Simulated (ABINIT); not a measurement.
# CaH2O2 (C2): G0W0 with ABINIT, start to end

Wanted: ground state, empty states, screening and self-energy for CaH2O2 (C2).

Method: LDA and many-body steps on it, plane waves, in ABINIT 10.8.3.

### Step 1. Set-up

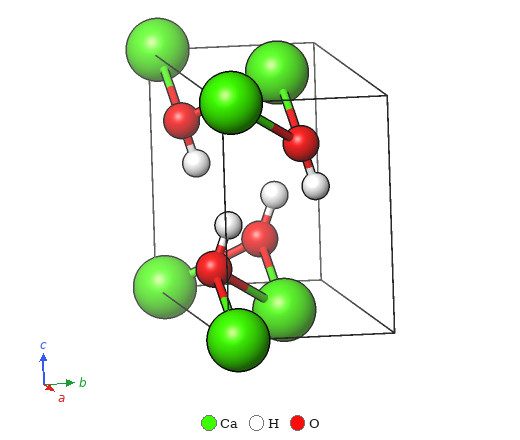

The starting structure, seen slightly off an axis (calcium green, hydrogen white, oxygen red). This picture shows the conventional cell, with its axes. Some periodic images of atoms are drawn too.

Structure file:

```cif
data_structure
_symmetry_space_group_name_H-M 'P 1'
_symmetry_Int_Tables_number 1
_cell_length_a 3.6333
_cell_length_b 3.6333
_cell_length_c 5.0112
_cell_angle_alpha 96.300
_cell_angle_beta 96.300
_cell_angle_gamma 59.240
_cell_volume 56.39
loop_
_atom_site_label
_atom_site_type_symbol
_atom_site_fract_x
_atom_site_fract_y
_atom_site_fract_z
_atom_site_occupancy
Ca1 Ca 0.94503 0.05496 0.00000 1
H2 H 0.14691 0.43086 0.58347 1
H3 H 0.56913 0.85309 0.41653 1
O4 O 0.25406 0.36124 0.76970 1
O5 O 0.63876 0.74594 0.23030 1
```

The cell and positions are those that the Materials Project relaxed with its own functionals (PBE, PBE+U or r2SCAN), kept fixed.

### Step 2. Ground state

This step: ABINIT 10.8.3; DFT, LDA, plane waves, norm-conserving pseudopotentials.

The ground-state density comes first.

run.abi

```
acell 3*1.0 Angstrom
rprim 
  3.158491000000 -1.795717000000 -0.000000000000
  3.158491000000 1.795717000000 -0.000000000000
  -0.632559000000 -0.000000000000 4.971124000000
ntypat 3
znucl 20 1 8
natom 5
typat 1 2 2 3 3
xred 
  0.945035000000 0.054965000000 0.000000000000
  0.146910000000 0.430865000000 0.583473000000
  0.569135000000 0.853090000000 0.416527000000
  0.254064000000 0.361237000000 0.769702000000
  0.638763000000 0.745936000000 0.230298000000
pp_dirpath "pseudos"
pseudos "Ca.upf, H.upf, O.upf"
ecut 36
ngkpt 6 6 4
nshiftk 1
shiftk 0 0 0
kptopt 1
chksymbreak 0
nband 18
occopt 1
tolvrs 1e-10
nstep 60
prtwf 0
optforces 0
optstress 0
indata_prefix "in"
outdata_prefix "out"
tmpdata_prefix "tmp"
```

Launch:

```bash
> OMP_NUM_THREADS=1 mpirun -n 4 abinit run.abi > log
```

Numbers of over 12 decimals in the logs are rounded to 6 here.

The log of the run:

```text
.Version 10.8.3 of ABINIT. v10.8.2 released Aug 2026.

 Symmetries : space group C2 (#  5); Bravais mC (1-face-center monocl.)
================================================================================
 Values of the parameters that define the memory need of the present run
     intxc =       0    ionmov =       0      iscf =       7    lmnmax =       6
     lnmax =       6     mgfft =      54  mpssoang =       3    mqgrid =    3001
     natom =       5  nloc_mem =       1    nspden =       1   nspinor =       1
    nsppol =       1      nsym =       2    n1xccc =    2501    ntypat =       3
    occopt =       1   xclevel =       1
-    mband =          18        mffmem =           1         mkmem =          12
       mpw =        3946          nfft =       86400          nkpt =          47
================================================================================
  Rough estimation (10% accuracy) of disk space for files :
================================================================================

--------------------------------------------------------------------------------
------------- Echo of variables that govern the present computation ------------
--------------------------------------------------------------------------------
 -outvars: echo values of preprocessed input variables --------
            acell      1.8897261259E+00  1.8897261259E+00  1.8897261259E+00 Bohr

      chksymbreak           0
             ecut      3.60000000E+01 Hartree
-          fftalg         312

              ixc       -1012
              kpt      0.00000000E+00  0.00000000E+00  0.00000000E+00
                       1.66666667E-01  0.00000000E+00  0.00000000E+00
                       3.33333333E-01  0.00000000E+00  0.00000000E+00
                       5.00000000E-01  0.00000000E+00  0.00000000E+00
                       1.66666667E-01  1.66666667E-01  0.00000000E+00
                       3.33333333E-01  1.66666667E-01  0.00000000E+00
                       5.00000000E-01  1.66666667E-01  0.00000000E+00
                      -3.33333333E-01  1.66666667E-01  0.00000000E+00
                      -1.66666667E-01  1.66666667E-01  0.00000000E+00
   [... 36 further rows ...]
                      -3.33333333E-01  3.33333333E-01  5.00000000E-01
                       5.00000000E-01  5.00000000E-01  5.00000000E-01
         kptrlatt        6    0    0      0    6    0      0    0    4
          kptrlen      3.78792420E+01
P           mkmem          12
            natom           5
            nband          18
            ngfft          40      40      54
             nkpt          47
            nstep          60
             nsym           2
           ntypat           3
              occ      2.000000  2.000000  2.000000  2.000000  2.000000  2.000000
                       2.000000  2.000000  2.000000  2.000000  2.000000  2.000000
                       0.000000  0.000000  0.000000  0.000000  0.000000  0.000000
        optforces           0
        optstress           0
            prtwf           0
            rprim      3.1584910000E+00 -1.7957170000E+00 -0.0000000000E+00
[...]
spgroup           5

           tolvrs      1.00000000E-10

             xred      9.4503500000E-01  5.4965000000E-02  0.0000000000E+00
[...]
znucl       20.00000    1.00000    8.00000

================================================================================

 chkinp: Checking input parameters for consistency.

================================================================================
== DATASET  1 ==================================================================
-   mpi_nproc: 4, omp_nthreads: 1 (-1 if OMP is not activated)

--- !DatasetInfo
iteration_state: {dtset: 1, }
dimensions: {natom: 5, nkpt: 47, mband: 18, nsppol: 1, nspinor: 1, nspden: 1, mpw: 3946, }
cutoff_energies: {ecut:  36.0, pawecutdg:  -1.0, }
electrons: {nelect:   2.40000000E+01, charge:   0.00000000E+00, occopt:   1.00000000E+00, tsmear:   1.00000000E-02, }

 Real(R)+Recip(G) space primitive vectors, cartesian coordinates (Bohr,Bohr^-1):
 R(1)=  5.9686830 -3.3934133  0.0000000  G(1)=  0.0837706 -0.1473443  0.0106595
 R(2)=  5.9686830  3.3934133  0.0000000  G(2)=  0.0837706  0.1473443  0.0106595
 R(3)= -1.1953633  0.0000000  9.3940629  G(3)=  0.0000000  0.0000000  0.1064502
 Unit cell volume ucvol=  3.8053861E+02 bohr^3
 Angles (23,13,12)=  9.62999696E+01  9.62999696E+01  5.92396100E+01 degrees

 getcut: wavevector=  0.0000  0.0000  0.0000  ngfft=  40  40  54
         ecut(hartree)=     36.000   => boxcut(ratio)=   2.11131

--- Pseudopotential description ------------------------------------------------
- Ca Generated using ONCVPSP code by D. R. Hamann
- 20.00000  10.00000  180309                  znucl, zion, pspdat
12 -1012 2 -1 1724                            pspcod,pspxc,lmax,lloc,mmax
     nproj     2     2     2
  pspatm : epsatm=   12.51424511
         --- l  ekb(1:nproj) -->
[...]
pspatm: atomic psp has been read  and splines computed

- H Generated using ONCVPSP code by D. R. Hamann
-  1.00000   1.00000  180309                  znucl, zion, pspdat
12 -1012 1 -1 1180                            pspcod,pspxc,lmax,lloc,mmax
     nproj     2     1     0
  pspatm : epsatm=    0.35439867
         --- l  ekb(1:nproj) -->
[...]
1   -0.275071
 pspatm: atomic psp has been read  and splines computed

- O Generated using ONCVPSP code by D. R. Hamann
-  8.00000   6.00000  201201                  znucl, zion, pspdat
12 -1012 2 -1 926                             pspcod,pspxc,lmax,lloc,mmax
     nproj     2     2     1
  pspatm : epsatm=    6.27558587
         --- l  ekb(1:nproj) -->
[...]
2   -1.033686
 pspatm: atomic psp has been read  and splines computed

   6.18581140E+02                                ecore*ucvol(ha*bohr**3)
--------------------------------------------------------------------------------

_setup2: Arith. and geom. avg. npw (full set) are    3926.285    3926.276

================================================================================

--- !BeginCycle
iteration_state: {dtset: 1, }
solver: {iscf: 7, nstep: 60, nline: 4, wfoptalg: 0, }
tolerances: {tolvrs: 1.00E-10, }

     iter   Etot(hartree)      deltaE(h)  residm     vres2
 ETOT  1  -72.742846299484    -7.274E+01 7.476E-02 1.158E+03
 ETOT  2  -72.621917195698     1.209E-01 3.686E-02 1.295E+03
 ETOT  3  -73.022333665196    -4.004E-01 7.843E-03 4.501E+01
 ETOT  4  -73.030140407402    -7.807E-03 4.560E-03 1.147E+00
 ETOT  5  -73.030183565642    -4.316E-05 1.364E-03 1.086E-01
 ETOT  6  -73.030206612377    -2.305E-05 2.138E-03 4.059E-03
 ETOT  7  -73.030206839266    -2.269E-07 1.121E-03 1.548E-04
 ETOT  8  -73.030206861114    -2.185E-08 2.193E-03 9.378E-06
 ETOT  9  -73.030206862195    -1.080E-09 1.164E-03 2.351E-06
 ETOT 10  -73.030206862582    -3.878E-10 1.479E-03 8.101E-08
 ETOT 11  -73.030206862605    -2.264E-11 7.634E-04 1.304E-09
 ETOT 12  -73.030206862604     9.379E-13 7.390E-04 8.881E-11

 At SCF step   12       vres2   =  8.88E-11 < tolvrs=  1.00E-10 =>converged.

--- !ResultsGS
iteration_state: {dtset: 1, }
comment   : Summary of ground state results
lattice_vectors:
- [  5.9686830,  -3.3934133,  -0.0000000, ]
- [  5.9686830,   3.3934133,  -0.0000000, ]
- [ -1.1953633,  -0.0000000,   9.3940629, ]
lattice_lengths: [   6.86589,    6.86589,    9.46981, ]
lattice_angles: [ 96.300,  96.300,  59.240, ] # degrees, (23, 13, 12)
lattice_volume:   3.8053861E+02
convergence: {deltae:  9.379E-13, res2:  8.881E-11, residm:  7.390E-04, diffor:  0.000E+00, }
etotal    :  -7.30302069E+01
entropy   :   0.00000000E+00
fermie    :   1.58557734E-02
cartesian_stress_tensor: null
pressure_GPa: null
xred      :
- [  9.4504E-01,   5.4965E-02,   0.0000E+00, Ca]
- [  1.4691E-01,   4.3087E-01,   5.8347E-01,  H]
- [  5.6913E-01,   8.5309E-01,   4.1653E-01,  H]
- [  2.5406E-01,   3.6124E-01,   7.6970E-01,  O]
- [  6.3876E-01,   7.4594E-01,   2.3030E-01,  O]
cartesian_forces: null
force_length_stats: {min: null, max: null, mean: null, }

 Integrated electronic density in atomic spheres:
 ------------------------------------------------
 Atom  Sphere_radius  Integrated_density
[...]
================================================================================

 ----iterations are completed or convergence reached----

 Mean square residual over all n,k,spin=   59.455E-07; max=  73.900E-05
 reduced coordinates (array xred) for    5 atoms
       0.945035000000      0.054965000000      0.000000000000
       0.146910000000      0.430865000000      0.583473000000
       0.569135000000      0.853090000000      0.416527000000
       0.254064000000      0.361237000000      0.769702000000
       0.638763000000      0.745936000000      0.230298000000
 rms dE/dt=  0.0000E+00; max dE/dt=  0.0000E+00; dE/dt below (all hartree)
    1       0.000000000000      0.000000000000      0.000000000000
    2       0.000000000000      0.000000000000      0.000000000000
    3       0.000000000000      0.000000000000      0.000000000000
    4       0.000000000000      0.000000000000      0.000000000000
    5       0.000000000000      0.000000000000      0.000000000000

 cartesian coordinates (angstrom) at end:
    1      3.158491    -1.598314     0.000000
    2      1.455816     0.509903     2.900517
    3      4.228607     0.509903     2.070607
    4      1.456541     0.192452     3.826284
    5      4.227882     0.192452     1.144840
 length scales=  1.889726125908  1.889726125908  1.889726125908 bohr
              =  1.000000000000  1.000000000000  1.000000000000 angstroms
 prteigrs : about to open file out_EIG
 Fermi (or HOMO) energy (hartree) =   0.01586   Average Vxc (hartree)=  -0.34946
 Eigenvalues (hartree) for nkpt=  47  k points:
 kpt#   1, nband= 18, wtk=  0.00694, kpt=  0.0000  0.0000  0.0000 (reduced coord)
  -1.33268   -0.66068   -0.63972   -0.63966   -0.60512   -0.56371   -0.17938   -0.10903
  -0.01962   -0.01821    0.01305    0.01387    0.16039    0.29081    0.29932    0.30308
   0.32950    0.36482
 prteigrs : prtvol=0 or 1, do not print more k-points.

--- !EnergyTerms
iteration_state     : {dtset: 1, }
comment             : Components of total free energy in Hartree
kinetic             :  3.65696638772858E+01
hartree             :  2.11990535102552E+01
xc                  : -1.62474773815717E+01
Ewald energy        : -4.48225895556403E+01
psp_core            :  1.62554105646061E+00
local_psp           : -6.89188634889338E+01
non_local_psp       : -2.43553488045999E+00
total_energy        : -7.30302068626042E+01
total_energy_eV     : -1.98725316656221E+03
band_energy         : -9.57937874536972E+00

== END DATASET(S) ==============================================================
================================================================================

 -outvars: echo values of variables after computation  --------
           etotal     -7.3030206863E+01
            nband          18
             nkpt          47
          spgroup           5
 [... the other variables as echoed above ...]

 Calculation completed.
```

The job ended after 38 s (4 MPI ranks of Arm Neoverse V1, shared host; peak memory 0.35 GiB).

Numbers from this step:

```
total energy               : -1987.2532 eV
gap                        : 3.933 eV
k of the valence top       : 0, 0, 0.5
k of the conduction bottom : 0, 0, 0
least direct gap           : 3.987 eV
```

The gap is indirect, with the least direct gap 0.05 eV higher.

[end of part 1 of 3]

[Paths, hosts, dates, memory and timing lines, banners, echoed tables and standing remarks are left out of the program output.]

[Logs are printed without paths, hosts, clocks, repeated set-up lines and the standing remarks that a program may print on its own settings, such as how far it seeks lower states.]

[Runs of the session that timed out or met a known fault of the program may be left out.]

[Hosts, paths, dates, database ids (printed as entryN), source tags and the programs' standing remarks are cut or masked in the printed files.]

[G0W0 gaps are taken among the corrected bands and points alone; a level outside them can change the order at an edge.]

[Where the unnamed code stands beside ABINIT at settings called matched, ABINIT's density can come from a denser mesh and the files from another edition; pairs whose starting gaps differed by over 0.03 eV were left out, so agreement reads better than it is.]
